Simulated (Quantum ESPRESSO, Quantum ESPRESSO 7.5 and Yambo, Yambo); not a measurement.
# A GW chain in Yambo: MoS2 (2H monolayer)

Aim: the G0W0 gap of MoS2 (2H monolayer) on PBE, step by step.

Method: PBE and many-body steps on it, plane waves, in Quantum ESPRESSO 7.5 and Yambo 5.3.0.

**The experiments to reproduce.**

- Gap 1.7 eV: STS gap over single and lateral double sulfur vacancies; scanning tunnelling spectroscopy; 4.3 K; monolayer on graphite (“Probing the Relationship between Defects and Enhanced Mobility in MoS2 Monolayers Grown by Mo Foil”, 2024, arxiv:2405.17373).

- Gap 2 eV: quasiparticle gap from STS, about 4 nm away from grain boundary; scanning tunnelling spectroscopy; 300 K; monolayer on HOPG (“Evolution of Metastable Defects and Its Effect on the Electronic Properties of MoS2 Films”, 2018, pmc:5928116).

- Gap 1.82 eV: direct optical gap from Tauc plot of absorption; UV-visible absorption, Tauc plot; monolayer (APCVD-grown monolayer) (“New insights into APCVD grown monolayer MoS2 using time-domain terahertz spectroscopy”, 2023, pmc:10011412).

- Gap 1.8 eV: optical gap from photoluminescence peak; photoluminescence, 532 nm; 300 K; monolayer (CVD flakes on c-plane sapphire) on Al2O3 (“Growth of p-doped 2D-MoS2 on metal oxides from spatial atomic layer deposition”, 2022, arxiv:2202.06598).

- Gap 2.4 eV: quasiparticle gap of monolayer from STS; scanning tunnelling spectroscopy; monolayer (CVD-grown on highly oriented pyrolytic graphite, n-type, UHV) on HOPG (“Nanoscale redox mapping at the MoS2-liquid interface”, 2021, pmc:7910562).

This is a selection; 32 further reports are not listed.

## Step 1: The starting structure

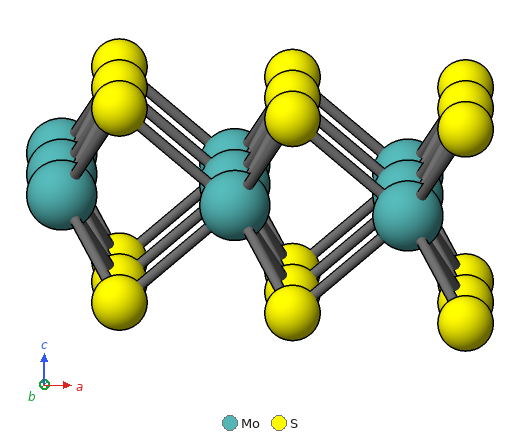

The cell as given, nearly edge on (molybdenum teal, sulfur yellow). 3×3×1 cells are drawn.

The cell holds 3 atoms: 1 Mo and 2 S. Its edges and angles: a = 3.468 Å, b = 3.468 Å, c = 16.000 Å, α = 90.0°, β = 90.0°, γ = 120.0°. It derives from  ([{'formula': 'MoS2', 'spacegroup': 194, 'source': 'prototype of the bulk crystal'}]). Vacuum lies along c.

The start is a generated structure, not a measured one.

## Step 2: Relaxation

This step: Quantum ESPRESSO 7.5; DFT, PBE, plane waves, norm-conserving pseudopotentials.

A relaxation at this level of theory: leftover forces would pass straight into the levels.

Input file pw.in:

```
&control
  calculation = 'vc-relax'
  prefix = 'x'
  outdir = 'o'
  pseudo_dir = 'pseudo'
  forc_conv_thr = 4e-4
  nstep = 60
/
&system
  ibrav = 0
  nat = 3
  ntyp = 2
  ecutwfc = 92.0
  nbnd = 18
  force_symmorphic = .true.
  occupations = 'smearing'
  smearing = 'fd'
  degauss = 0.002
/
&electrons
  conv_thr = 1e-9
  electron_maxstep = 80
  mixing_beta = 0.5
/
&ions
/
&cell
  press_conv_thr = 0.3
  cell_dofree = '2Dxy'
/
ATOMIC_SPECIES
  Mo 95.95 Mo.upf
  S 32.06 S.upf
CELL_PARAMETERS angstrom
  3.4681845800 -0.0000000000 0.0000000000
  -1.7340922900 3.0035359513 0.0000000000
  0.0000000000 0.0000000000 16.0000000000
ATOMIC_POSITIONS crystal
  Mo 0.3333333333 0.6666666667 0.5000000000
  S 0.6666666667 0.3333333333 0.6058205925
  S 0.6666666667 0.3333333333 0.3941794075
K_POINTS automatic
  9 9 1 0 0 0
```

The run is started by

```
OMP_NUM_THREADS=1 mpirun -n 16 pw.x -nk 8 -in pw.in > pw.out
```

Log:

```text
Program PWSCF v.7.5 starts

     This program is part of the open-source Quantum ESPRESSO suite
     for quantum simulation of materials; please cite
         "P. Giannozzi et al., J. Phys.:Condens. Matter 21 395502 (2009);
         "P. Giannozzi et al., J. Phys.:Condens. Matter 29 465901 (2017);
         "P. Giannozzi et al., J. Chem. Phys. 152 154105 (2020);
     in publications or presentations arising from this work. More details at
     Message from routine setup:
     using ibrav=0 with symmetry is DISCOURAGED, use correct ibrav instead

     bravais-lattice index     =            0
     lattice parameter (alat)  =       6.5539  a.u.
     unit-cell volume          =    1124.7387 (a.u.)^3
     number of atoms/cell      =            3
     number of atomic types    =            2
     number of electrons       =        26.00
     number of Kohn-Sham states=           18
     kinetic-energy cutoff     =      92.0000  Ry
     charge density cutoff     =     368.0000  Ry
     scf convergence threshold =      1.0E-09
     mixing beta               =       0.5000
     number of iterations used =            8  plain     mixing
     energy convergence thresh.=      1.0E-04
     force convergence thresh. =      4.0E-04
     press convergence thresh. =      3.0E-01
     Exchange-correlation= PBE
                           (   1   4   3   4   0   0   0)
     nstep                     =           60

     celldm(1)=   6.553919  celldm(2)=   0.000000  celldm(3)=   0.000000
     celldm(4)=   0.000000  celldm(5)=   0.000000  celldm(6)=   0.000000

     crystal axes: (cart. coord. in units of alat)
               a(1) = (   1.000000  -0.000000   0.000000 )
               a(2) = (  -0.500000   0.866025   0.000000 )
               a(3) = (   0.000000   0.000000   4.613365 )

     reciprocal axes: (cart. coord. in units 2 pi/alat)
               b(1) = (  1.000000  0.577350 -0.000000 )
               b(2) = (  0.000000  1.154701 -0.000000 )
               b(3) = ( -0.000000 -0.000000  0.216762 )
     Pseudo is Norm-conserving + core correction, Zval = 14.0
     Generated using ONCVPSP code by D. R. Hamann
     Using radial grid of 1640 points,  6 beta functions with:
     Pseudo is Norm-conserving + core correction, Zval =  6.0
     Generated using ONCVPSP code by D. R. Hamann
     Using radial grid of 1146 points,  6 beta functions with:
     Mo               14.00    95.95000     Mo( 1.00)
     S                 6.00    32.06000     S ( 1.00)

     12 Sym. Ops. (no inversion) found

   Cartesian axes

     site n.     atom                  positions (alat units)
         1        Mo     tau(   1) = (  -0.0000000   0.5773503   2.3066823  )
         2        S      tau(   2) = (   0.5000000   0.2886751   2.7948713  )
[...]
Mo               14.00    95.95000     Mo( 1.00)
     S                 6.00    32.06000     S ( 1.00)

     12 Sym. Ops. (no inversion) found

   Cartesian axes

     site n.     atom                  positions (alat units)
         1        Mo     tau(   1) = (  -0.0000000   0.5302396   2.3066823  )
         2        S      tau(   2) = (   0.4592009   0.2651198   2.7573521  )
         3        S      tau(   3) = (   0.4592009   0.2651198   1.8560125  )

     number of k points=    12  Fermi-Dirac smearing, width (Ry)=  0.0020
                       cart. coord. in units 2pi/alat
[...]
k(   11) = (   0.2419662   0.5587970   0.0000000), wk =   0.2962963
        k(   12) = (   0.3629493   0.6286467   0.0000000), wk =   0.0493827

     Dense  grid:   113177 G-vectors     FFT dimensions: (  40,  40, 192)

     Initial potential from superposition of free atoms

     starting charge      25.9985, renormalised to      26.0000
     Starting wfcs are   18 randomized atomic wfcs

     per-process dynamical memory:    50.6 Mb

     Self-consistent Calculation

[...]
total energy              =    -184.89996696 Ry
[...]
iteration # 14     ecut=    92.00 Ry     beta= 0.50

     total energy              =    -184.89996696 Ry
     estimated scf accuracy    <          1.4E-11 Ry

     iteration # 15     ecut=    92.00 Ry     beta= 0.50

     End of self-consistent calculation

          k = 0.0000 0.0000 0.0000 ( 14055 PWs)   bands (ev):

[...]
3.3178   5.9096

          k =-0.0000 0.2794 0.0000 ( 14094 PWs)   bands (ev):

   -60.6089 -34.7305 -34.7086 -34.5898 -13.1442 -12.2365  -4.7375  -3.4269
    -3.0738  -2.0740  -1.6672  -0.9530  -0.3026   2.4360   2.6939   3.0131
     3.8954   6.5863

          k =-0.0000 0.4191 0.0000 ( 14156 PWs)   bands (ev):

     [... further k-points ...]

     the Fermi energy is     1.2197 ev

!    total energy              =    -184.89996696 Ry
     estimated scf accuracy    <          6.9E-13 Ry
     smearing contrib. (-TS)   =      -0.00000000 Ry
     internal energy E=F+TS    =    -184.89996696 Ry

     The total energy is F=E-TS. E is the sum of the following terms:
     one-electron contribution =    -790.89309425 Ry
     hartree contribution      =     396.98482813 Ry
     xc contribution           =     -33.33668856 Ry
     ewald contribution        =     242.34498772 Ry

     convergence has been achieved in  15 iterations

     Forces acting on atoms (cartesian axes, Ry/au):

[...]
atom    2 type  2   force =     0.00000000    0.00000000   -0.00006184
     atom    3 type  2   force =     0.00000000    0.00000000    0.00006184

     Total force =     0.000087     Total SCF correction =     0.000002

     Computing stress (Cartesian axis) and pressure

          total   stress  (Ry/bohr**3)                   (kbar)     P=       -0.07
[...]
0.00000000  -0.00000041   0.00000000            0.00       -0.06        0.00
  -0.00000000   0.00000000  -0.00000055           -0.00        0.00       -0.08

     XML data file, charge density, pseudopotentials, collected wavefunctions

=------------------------------------------------------------------------------=
   JOB DONE.
=------------------------------------------------------------------------------=
```

It took 90 s on 16 MPI ranks of AMD EPYC 7R43, shared host; peak memory 1.7 GiB.

Relaxation path:

```tsv
step	energy less that of the first step (eV)	largest force (eV/Å)	volume (Å³)
1	0.0000	2.7235	166.67
2	-0.4961	2.0475	162.01
3	-0.9145	1.0716	156.35
4	-1.1520	0.5985	148.05
5	-1.1743	0.5323	146.73
6	-1.1965	0.4129	145.29
7	-1.2193	0.2388	143.14
8	-1.2297	0.0062	140.49
9	-1.2297	0.0017	140.58
10	-1.2293	0.0016	140.58
```

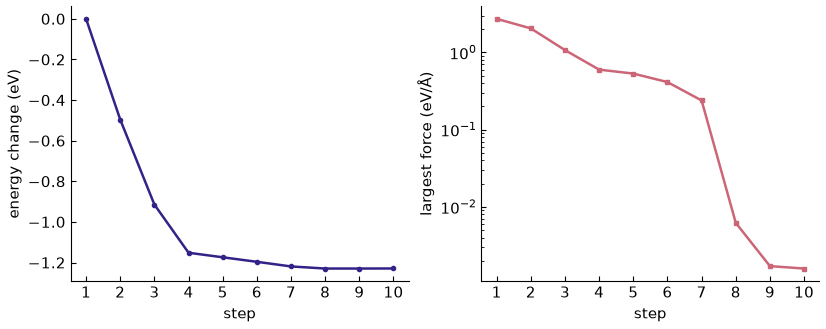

Energy and largest force along the relaxation.

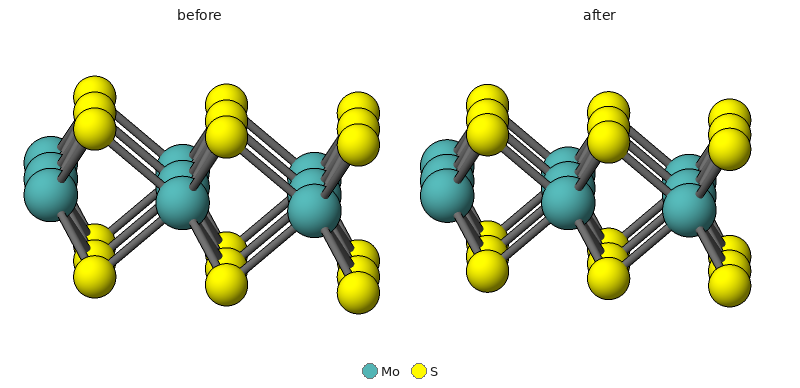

The structure before and after the relaxation, drawn at the same scale.

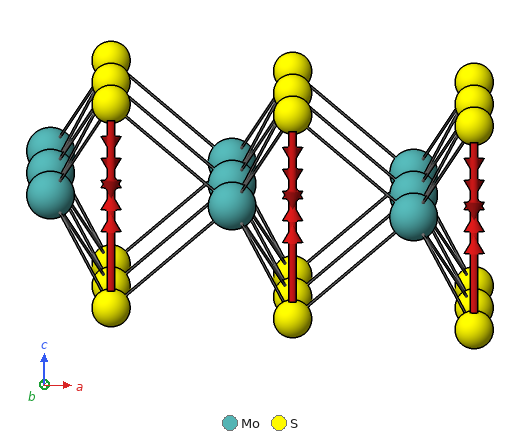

Displacements in the relaxation, exaggerated, measured against the changing cell; the longest in the cell stands for 0.13 Å. 3×3×1 cells are drawn.

```tsv
cell as run	before	after	change
a (Å)	3.468	3.185	-8.2 %
b (Å)	3.468	3.185	-8.2 %
```

The atoms that moved most (Å, along periodic axes as changes of fractional coordinates times the final cell, across vacuum about the mean position):

```tsv
atom	dx	dy	dz	length
S2	0.000	0.000	-0.130	0.130
S3	0.000	0.000	0.130	0.130
```

Final coordinates:

```xyz
3
Lattice="3.1852 0.0000 0.0000 -1.5926 2.7585 0.0000 0.0000 0.0000 16.0000" Properties=species:S:1:pos:R:3
Mo    0.0000    1.8390    8.0000
S     1.5926    0.9195    9.5630
S     1.5926    0.9195    6.4370
```

## Step 3: Ground state

The ground-state density comes first.

Input file pw.in:

```
&control
  calculation = 'scf'
  prefix = 'x'
  outdir = 'o'
  pseudo_dir = 'pseudo'
  tprnfor = .true.
  tstress = .true.
/
&system
  ibrav = 0
  nat = 3
  ntyp = 2
  ecutwfc = 72.0
  nbnd = 18
  force_symmorphic = .true.
/
&electrons
  conv_thr = 1e-10
  electron_maxstep = 80
  mixing_beta = 0.5
/
ATOMIC_SPECIES
  Mo 95.95 Mo.upf
  S 32.06 S.upf
CELL_PARAMETERS angstrom
  3.1851871550 -0.0000000002 0.0000000000
  -1.5925935773 2.7584529921 0.0000000000
  0.0000000000 0.0000000000 16.0000000000
ATOMIC_POSITIONS crystal
  Mo 0.3333333333 0.6666666667 0.5000000000
  S 0.6666666667 0.3333333333 0.5976878830
  S 0.6666666667 0.3333333333 0.4023121170
K_POINTS automatic
  12 12 1 0 0 0
```

Log:

```text
[banner, memory and clock lines left out]
Program PWSCF v.7.5 starts

     Message from routine setup:
     using ibrav=0 with symmetry is DISCOURAGED, use correct ibrav instead

     bravais-lattice index     =            0
     lattice parameter (alat)  =       6.0191  a.u.
     unit-cell volume          =     948.6743 (a.u.)^3
     number of atoms/cell      =            3
     number of atomic types    =            2
     number of electrons       =        26.00
     number of Kohn-Sham states=           18
     kinetic-energy cutoff     =      72.0000  Ry
     charge density cutoff     =     288.0000  Ry
     scf convergence threshold =      1.0E-10
     mixing beta               =       0.5000
     number of iterations used =            8  plain     mixing
     Exchange-correlation= PBE
                           (   1   4   3   4   0   0   0)

     celldm(1)=   6.019131  celldm(2)=   0.000000  celldm(3)=   0.000000
     celldm(4)=   0.000000  celldm(5)=   0.000000  celldm(6)=   0.000000

     crystal axes: (cart. coord. in units of alat)
               a(1) = (   1.000000  -0.000000   0.000000 )
               a(2) = (  -0.500000   0.866025   0.000000 )
               a(3) = (   0.000000   0.000000   5.023253 )

     reciprocal axes: (cart. coord. in units 2 pi/alat)
               b(1) = (  1.000000  0.577350 -0.000000 )
               b(2) = (  0.000000  1.154701 -0.000000 )
               b(3) = ( -0.000000 -0.000000  0.199074 )
     Pseudo is Norm-conserving + core correction, Zval = 14.0
     Generated using ONCVPSP code by D. R. Hamann
     Using radial grid of 1640 points,  6 beta functions with:
     Pseudo is Norm-conserving + core correction, Zval =  6.0
     Generated using ONCVPSP code by D. R. Hamann
     Using radial grid of 1146 points,  6 beta functions with:
     Mo               14.00    95.95000     Mo( 1.00)
     S                 6.00    32.06000     S ( 1.00)

     12 Sym. Ops. (no inversion) found

   Cartesian axes

     site n.     atom                  positions (alat units)
         1        Mo     tau(   1) = (  -0.0000000   0.5773503   2.5116264  )
         2        S      tau(   2) = (   0.5000000   0.2886751   3.0023373  )
         3        S      tau(   3) = (   0.5000000   0.2886751   2.0209154  )

     number of k points=    19
                       cart. coord. in units 2pi/alat
        k(    1) = (   0.0000000   0.0000000   0.0000000), wk =   0.0138889
        k(    2) = (   0.0000000   0.0962250   0.0000000), wk =   0.0833333
        k(    3) = (   0.0000000   0.1924501   0.0000000), wk =   0.0833333
        k(    4) = (   0.0000000   0.2886751   0.0000000), wk =   0.0833333
        k(    5) = (   0.0000000   0.3849002   0.0000000), wk =   0.0833333
        k(    6) = (   0.0000000   0.4811252   0.0000000), wk =   0.0833333
        k(    7) = (  -0.0000000  -0.5773503   0.0000000), wk =   0.0416667
        k(    8) = (   0.0833333   0.1443376   0.0000000), wk =   0.0833333
        k(    9) = (   0.0833333   0.2405626   0.0000000), wk =   0.1666667
        k(   10) = (   0.0833333   0.3367877   0.0000000), wk =   0.1666667
     [... 7 further rows ...]
        k(   18) = (   0.2500000   0.5292377   0.0000000), wk =   0.1666667
        k(   19) = (   0.3333333   0.5773503   0.0000000), wk =   0.0277778

     Dense  grid:    78259 G-vectors     FFT dimensions: (  36,  36, 180)

     Initial potential from superposition of free atoms

     starting charge      25.9985, renormalised to      26.0000
     Starting wfcs are   18 randomized atomic wfcs

     per-process dynamical memory:    33.0 Mb

     Self-consistent Calculation

     iteration #  1     ecut=    72.00 Ry     beta= 0.50

     total energy              =    -184.69636666 Ry
     estimated scf accuracy    <       0.45731923 Ry

     iteration #  2     ecut=    72.00 Ry     beta= 0.50

     total energy              =    -184.63463233 Ry
     estimated scf accuracy    <       1.82232641 Ry

     iteration #  3     ecut=    72.00 Ry     beta= 0.50

     total energy              =    -184.89606146 Ry
     estimated scf accuracy    <       0.02993425 Ry

     iteration #  4     ecut=    72.00 Ry     beta= 0.50

     total energy              =    -184.89932921 Ry
     estimated scf accuracy    <       0.00150666 Ry

     iteration #  5     ecut=    72.00 Ry     beta= 0.50

     total energy              =    -184.89966054 Ry
     estimated scf accuracy    <       0.00010880 Ry

     iteration #  6     ecut=    72.00 Ry     beta= 0.50

     total energy              =    -184.89967235 Ry
     estimated scf accuracy    <       0.00000418 Ry

     iteration #  7     ecut=    72.00 Ry     beta= 0.50

     total energy              =    -184.89967387 Ry
     estimated scf accuracy    <       0.00000287 Ry

     iteration #  8     ecut=    72.00 Ry     beta= 0.50

     total energy              =    -184.89967439 Ry
     estimated scf accuracy    <       0.00000020 Ry

     iteration #  9     ecut=    72.00 Ry     beta= 0.50

     total energy              =    -184.89967440 Ry
     estimated scf accuracy    <       0.00000006 Ry

     iteration # 10     ecut=    72.00 Ry     beta= 0.50

     total energy              =    -184.89967440 Ry
     estimated scf accuracy    <          4.8E-09 Ry

     iteration # 11     ecut=    72.00 Ry     beta= 0.50

     total energy              =    -184.89967440 Ry
     estimated scf accuracy    <          4.4E-10 Ry

     iteration # 12     ecut=    72.00 Ry     beta= 0.50

     End of self-consistent calculation

          k = 0.0000 0.0000 0.0000 (  9735 PWs)   bands (ev):

   -60.6249 -34.7609 -34.5546 -34.5546 -13.8097 -12.5096  -5.3276  -2.3418
    -2.3418  -1.4985  -1.2395  -1.2395   0.2653   3.0177   3.0177   3.2627
     3.2627   5.6114

          k = 0.0000 0.0962 0.0000 (  9746 PWs)   bands (ev):

   -60.6225 -34.7560 -34.5799 -34.5604 -13.7079 -12.4677  -5.2111  -2.5693
    -2.2353  -1.9914  -1.4018  -0.9034   0.2130   2.8848   2.9881   3.1479
     3.1959   5.7914

          k = 0.0000 0.1925 0.0000 (  9742 PWs)   bands (ev):

   -60.6157 -34.7426 -34.6484 -34.5761 -13.4186 -12.3487  -4.9179  -3.0920
    -2.6360  -1.9382  -1.7845  -0.8120  -0.0215   2.5605   2.8317   2.8806
     3.6046   6.2089

          k = 0.0000 0.2887 0.0000 (  9784 PWs)   bands (ev):

     [... further k-points ...]

     highest occupied, lowest unoccupied level (ev):     0.2653    1.9227

!    total energy              =    -184.89967440 Ry
     estimated scf accuracy    <          1.5E-11 Ry

     The total energy is the sum of the following terms:
     one-electron contribution =    -790.89230294 Ry
     hartree contribution      =     396.98428238 Ry
     xc contribution           =     -33.33664148 Ry
     ewald contribution        =     242.34498764 Ry

     convergence has been achieved in  12 iterations

     Forces acting on atoms (cartesian axes, Ry/au):

     atom    1 type  1   force =     0.00000000    0.00000000    0.00000000
     atom    2 type  2   force =    -0.00000000   -0.00000000   -0.00007055
     atom    3 type  2   force =     0.00000000    0.00000000    0.00007055

     Total force =     0.000100     Total SCF correction =     0.000010

     Computing stress (Cartesian axis) and pressure

          total   stress  (Ry/bohr**3)                   (kbar)     P=       -0.69
  -0.00000460   0.00000000  -0.00000000           -0.68        0.00       -0.00
   0.00000000  -0.00000460  -0.00000000            0.00       -0.68       -0.00
   0.00000000  -0.00000000  -0.00000489            0.00       -0.00       -0.72

     XML data file, charge density, pseudopotentials, collected wavefunctions
```

It took 8.5 s on 16 MPI ranks; peak memory 1.3 GiB; 2.2 min of CPU time.

Numbers from this step:

| Property | Result |
| --- | --- |
| total energy | -2515.6882 eV |
| gap | 1.657 eV |
| k of the valence top | 0, 0, 0 |
| k of the conduction bottom | 0.3333, 0.3333, 0 |
| least direct gap | 1.676 eV |
| pressure | -0.06900 GPa |

The gap is indirect, with the least direct gap 0.018 eV higher.

[end of part 1 of 3]

[Paths, hosts, dates, memory and timing lines, banners, echoed tables and standing remarks are left out of the program output.]

[Logs are printed without paths, hosts, clocks, repeated set-up lines and the standing remarks that a program may print on its own settings, such as how far it seeks lower states.]

[Runs of the session that timed out or met a known fault of the program may be left out.]

[Hosts, paths, dates, database ids (printed as entryN), source tags and the programs' standing remarks are cut or masked in the printed files.]
